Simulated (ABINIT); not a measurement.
# NaCl (Fm-3m): G0W0 in ABINIT against the wavefunction cutoff in GW, part 2 of 2

Aim: move the wavefunction cutoff in GW of a G0W0 run on NaCl (Fm-3m) over a wide range.

ABINIT 10.8.3; PBE and many-body steps on it, plane waves. Known limits of the many-body steps: not at the basis limit; coarse k mesh.

So far. Step 2 (Screening, 4×4×4 mesh, 26 bands, screening to 106.1 eV): Local fields lower ε∞ by 15 %. On a Γ-centred mesh this coarse the value itself is usually too large, while a short band sum pulls it down. Step 5 (19 Ha): The gap on the mesh goes from 5.15 eV to 7.95 eV, a correction of +2.80 eV.

The database entry behind the starting cell differs from later determinations by our own check (an axis about 0.4 % short against later determinations), so it need not match the best structure at ambient conditions.

**6. Screening, 4×4×4 mesh, 26 bands, screening to 106.1 eV**

This step: RPA screening on PBE, plane waves, norm-conserving pseudopotentials.

Input file run.abi:

```
acell 3*1.0 Angstrom
rprim 
  0.000000000000 2.810000000000 2.810000000000
  2.810000000000 0.000000000000 2.810000000000
  2.810000000000 2.810000000000 0.000000000000
ntypat 2
znucl 11 17
natom 2
typat 1 2
xred 
  0.000000000000 0.000000000000 0.000000000000
  0.500000000000 0.500000000000 0.500000000000
pp_dirpath "pseudos"
pseudos "Na.upf, Cl.upf"
ecut 38
ngkpt 4 4 4
nshiftk 1
shiftk 0 0 0
kptopt 1
chksymbreak 0
istwfk *1
occopt 1
irdwfk 1
optdriver 3
nband 26
ecuteps 3.9
inclvkb 2
awtr 1
symchi 1
ecutwfn 28.5
indata_prefix "in"
outdata_prefix "out"
tmpdata_prefix "tmp"
```

On the command line:

```
$ OMP_NUM_THREADS=1 mpirun -n 4 abinit run.abi > log
```

The log of the run:

```text
.Version 10.8.3 of ABINIT. v10.8.2 released Aug 2026.

 Symmetries : space group Fm -3 m (#225); Bravais cF (face-center cubic)
[... echo of the input left out ...]
== DATASET  1 ==================================================================
-   mpi_nproc: 4, omp_nthreads: 1 (-1 if OMP is not activated)

--- !DatasetInfo
iteration_state: {dtset: 1, }
dimensions: {natom: 2, nkpt: 8, mband: 26, nsppol: 1, nspinor: 1, nspden: 1, mpw: 2200, }
cutoff_energies: {ecut:  28.5, pawecutdg:  -1.0, }
[...]
--------------------------------------------------------------------------------
[... chi0 elements left out ...]
 For q-point:  0.000010 0.000020 0.000030
  dielectric constant =   2.3536
  dielectric constant without local fields =   2.7716

  Average fulfillment of the sum rule on Im[epsilon] for q-point    1 :     25.95  [%]
[... wings left out ...]
  q-point number  2        q = ( 0.250000, 0.000000, 0.000000) [r.l.u.]
--------------------------------------------------------------------------------
[... chi0 elements left out ...]
  Average fulfillment of the sum rule on Im[epsilon] for q-point    2 :     42.36  [%]

 [... 6 further q-points ...]
```

Wall time 12 s (4 MPI ranks of Arm Neoverse N1, shared host); peak memory 0.4 GiB.

This step gave:

```
ε∞ with local fields, on this mesh, along the program's q direction : 2.354
the same without local fields                                       : 2.772
plasma frequency                                                    : 22.30 eV
plane waves in the screening matrix                                 : 113
```

**7. 28.5 Ha**

This step: G0W0 on PBE, plane waves, norm-conserving pseudopotentials.

Changes to run.abi since step 6:

```diff
@@ -23,8 +23,15 @@
 irdwfk 1
-optdriver 3
+optdriver 4
 nband 26
+gwcalctyp 0
+ecutsigx 28.5
+symsigma 1
+nkptgw 1
+kptgw 
+  0.0000000000 0.0000000000 0.0000000000
+bdgw 
+  6 12
 ecuteps 3.9
-inclvkb 2
-awtr 1
-symchi 1
+irdscr 1
+ppmodel 1
 ecutwfn 28.5
```

The log of the run:

```text
.Version 10.8.3 of ABINIT. v10.8.2 released Aug 2026.

 Symmetries : space group Fm -3 m (#225); Bravais cF (face-center cubic)
[... echo of the input left out ...]
== DATASET  1 ==================================================================
-   mpi_nproc: 4, omp_nthreads: 1 (-1 if OMP is not activated)

--- !DatasetInfo
iteration_state: {dtset: 1, }
dimensions: {natom: 2, nkpt: 8, mband: 26, nsppol: 1, nspinor: 1, nspden: 1, mpw: 2200, }
cutoff_energies: {ecut:  28.5, pawecutdg:  -1.0, }
[...]
10  10.523  -8.380  -3.599  -2.528   0.864  -0.157  -6.433   1.947  12.470
       11  10.523  -8.380  -3.599  -2.528   0.864  -0.157  -6.433   1.947  12.470
       12  10.523  -8.380  -3.599  -2.528   0.864  -0.157  -6.433   1.947  12.470

== END DATASET(S) ==============================================================
================================================================================

 -outvars: echo values of variables after computation  --------
           etotal      0.0000000000E+00
            nband          26
             nkpt           8
          spgroup         225
 [... the other variables as echoed above ...]

 Calculation completed.
```

Run time: 5.6 s. Hardware: 4 MPI ranks; peak memory 0.19 GiB; 16 s of CPU time.

Numbers from this step:

```yaml
g0w0_gap_on_the_points_computed: 7.927 eV
starting_gap_on_the_mesh: 5.150 eV
k_of_the_valence_top: 0, 0, 0
k_of_the_conduction_bottom: 0, 0, 0
least_direct_g0w0_gap_on_the_computed_points: 7.927 eV
```

Against the run before, the gap moves by −0.026 eV.

**8. Screening, 4×4×4 mesh, 26 bands, screening to 106.1 eV**

This step: RPA screening on PBE, plane waves, norm-conserving pseudopotentials.

Changes to run.abi since step 7:

```diff
@@ -23,16 +23,8 @@
 irdwfk 1
-optdriver 4
+optdriver 3
 nband 26
-gwcalctyp 0
-ecutsigx 28.5
-symsigma 1
-nkptgw 1
-kptgw 
-  0.0000000000 0.0000000000 0.0000000000
-bdgw 
-  6 12
 ecuteps 3.9
-irdscr 1
-ppmodel 1
-ecutwfn 28.5
+inclvkb 2
+awtr 1
+symchi 1
 indata_prefix "in"
```

The log of the run:

```text
.Version 10.8.3 of ABINIT. v10.8.2 released Aug 2026.

 Symmetries : space group Fm -3 m (#225); Bravais cF (face-center cubic)
[... echo of the input left out ...]
== DATASET  1 ==================================================================
-   mpi_nproc: 4, omp_nthreads: 1 (-1 if OMP is not activated)

--- !DatasetInfo
iteration_state: {dtset: 1, }
dimensions: {natom: 2, nkpt: 8, mband: 26, nsppol: 1, nspinor: 1, nspden: 1, mpw: 3383, }
cutoff_energies: {ecut:  38.0, pawecutdg:  -1.0, }
[...]
--------------------------------------------------------------------------------
[... chi0 elements left out ...]
 For q-point:  0.000010 0.000020 0.000030
  dielectric constant =   2.3533
  dielectric constant without local fields =   2.7714

  Average fulfillment of the sum rule on Im[epsilon] for q-point    1 :     25.95  [%]
[... wings left out ...]
  q-point number  2        q = ( 0.250000, 0.000000, 0.000000) [r.l.u.]
--------------------------------------------------------------------------------
[... chi0 elements left out ...]
  Average fulfillment of the sum rule on Im[epsilon] for q-point    2 :     42.36  [%]

 [... 6 further q-points ...]
```

It took 16 s on 4 MPI ranks; peak memory 0.47 GiB.

Numbers from this step:

| Quantity | Value |
| --- | --- |
| ε∞ with local fields, on this mesh, along the program's q direction | 2.353 |
| the same without local fields | 2.771 |
| plasma frequency | 22.30 eV |
| plane waves in the screening matrix | 113 |

**9. 38 Ha**

This step: G0W0 on PBE, plane waves, norm-conserving pseudopotentials.

Changes to run.abi since step 8:

```diff
@@ -23,8 +23,15 @@
 irdwfk 1
-optdriver 3
+optdriver 4
 nband 26
+gwcalctyp 0
+ecutsigx 38
+symsigma 1
+nkptgw 1
+kptgw 
+  0.0000000000 0.0000000000 0.0000000000
+bdgw 
+  6 12
 ecuteps 3.9
-inclvkb 2
-awtr 1
-symchi 1
+irdscr 1
+ppmodel 1
 indata_prefix "in"
```

The log of the run:

```text
.Version 10.8.3 of ABINIT. v10.8.2 released Aug 2026.

 Symmetries : space group Fm -3 m (#225); Bravais cF (face-center cubic)
[... echo of the input left out ...]
== DATASET  1 ==================================================================
-   mpi_nproc: 4, omp_nthreads: 1 (-1 if OMP is not activated)

--- !DatasetInfo
iteration_state: {dtset: 1, }
dimensions: {natom: 2, nkpt: 8, mband: 26, nsppol: 1, nspinor: 1, nspden: 1, mpw: 3383, }
cutoff_energies: {ecut:  38.0, pawecutdg:  -1.0, }
[...]
10  10.523  -8.376  -3.599  -2.528   0.864  -0.158  -6.434   1.943  12.466
       11  10.523  -8.376  -3.599  -2.528   0.864  -0.158  -6.434   1.943  12.466
       12  10.523  -8.376  -3.599  -2.528   0.864  -0.158  -6.434   1.943  12.466

== END DATASET(S) ==============================================================
================================================================================

 -outvars: echo values of variables after computation  --------
           etotal      0.0000000000E+00
            nband          26
             nkpt           8
          spgroup         225
 [... the other variables as echoed above ...]

 Calculation completed.
```

Wall time 6.3 s (4 MPI ranks); peak memory 0.52 GiB; 18 s of CPU time.

This step gave:

```
G0W0 gap on the points computed              : 7.919 eV
starting gap on the mesh                     : 5.150 eV
k of the valence top                         : 0, 0, 0
k of the conduction bottom                   : 0, 0, 0
least direct G0W0 gap on the computed points : 7.919 eV
```

Against the run before, the gap moves by −0.008 eV.

**10. Side by side**

Times are wall times on 4 MPI ranks of Arm Neoverse N1, shared host. The host was busy with other work, so they are no guide to cost. A run's time includes the screening step that it read.

```tsv
run	mesh	bands	screening cutoff (eV)	DFT gap (eV)	gap on the mesh (eV)	direct (eV)	ε∞ used	time
11.4 Ha	4×4×4	26	106.1	5.150	8.109	8.109	2.37	11 s
19 Ha	4×4×4	26	106.1	5.150	7.953	7.953	2.36	15 s
28.5 Ha	4×4×4	26	106.1	5.150	7.927	7.927	2.35	18 s
38 Ha	4×4×4	26	106.1	5.150	7.919	7.919	2.35	22 s
```

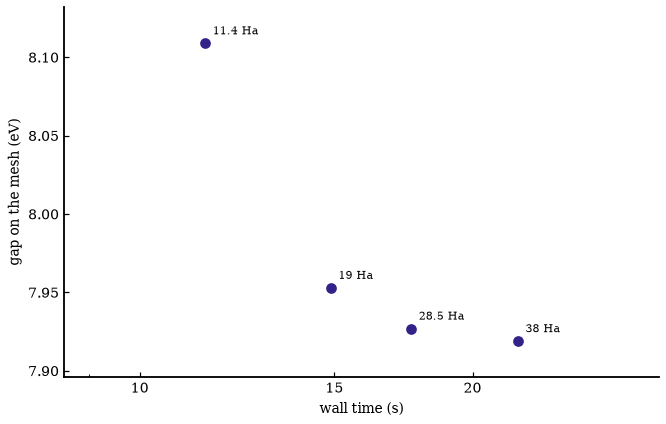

Result against wall time.

**11. What came out**

```json
{"11.4 Ha": "8.109 eV", "19 Ha": "7.953 eV", "28.5 Ha": "7.927 eV", "38 Ha": "7.919 eV", "known limits": "not at the basis limit; coarse k mesh"}
```

**Reading.** The setting moved: wavefunction cutoff in GW. From 11.4 Ha to 38 Ha the gap moves by −0.19 eV. It holds to 0.03 eV from 28.5 Ha on. Bands and screening cutoff are coupled, so a series along one setting does not show full convergence. The exchange cutoff follows the wavefunction cutoff here. Bands and cutoff are finite, so the gap is not at the basis limit. The miss can reach some tenths of an eV and take either sign; the mesh is an error of its own. In the G0W0 runs levels were corrected at 1 k point alone, so a gap called «on the mesh» is the least over those, and an edge elsewhere would be missed. The 4×4×4 mesh is coarse for this cell, which bears on the long-range parts of exchange and screening.

[Paths, hosts, dates, memory and timing lines, banners, echoed tables and standing remarks are left out of the program output.]

[Logs are printed without paths, hosts, clocks, repeated set-up lines and the standing remarks that a program may print on its own settings, such as how far it seeks lower states.]

[Runs of the session that timed out or met a known fault of the program may be left out.]

[Hosts, paths, dates, database ids (printed as entryN), source tags and the programs' standing remarks are cut or masked in the printed files.]

[G0W0 gaps are taken among the corrected bands and points alone; a level outside them can change the order at an edge.]

[Where the unnamed code stands beside ABINIT at settings called matched, ABINIT's density can come from a denser mesh and the files from another edition; pairs whose starting gaps differed by over 0.03 eV were left out, so agreement reads better than it is.]
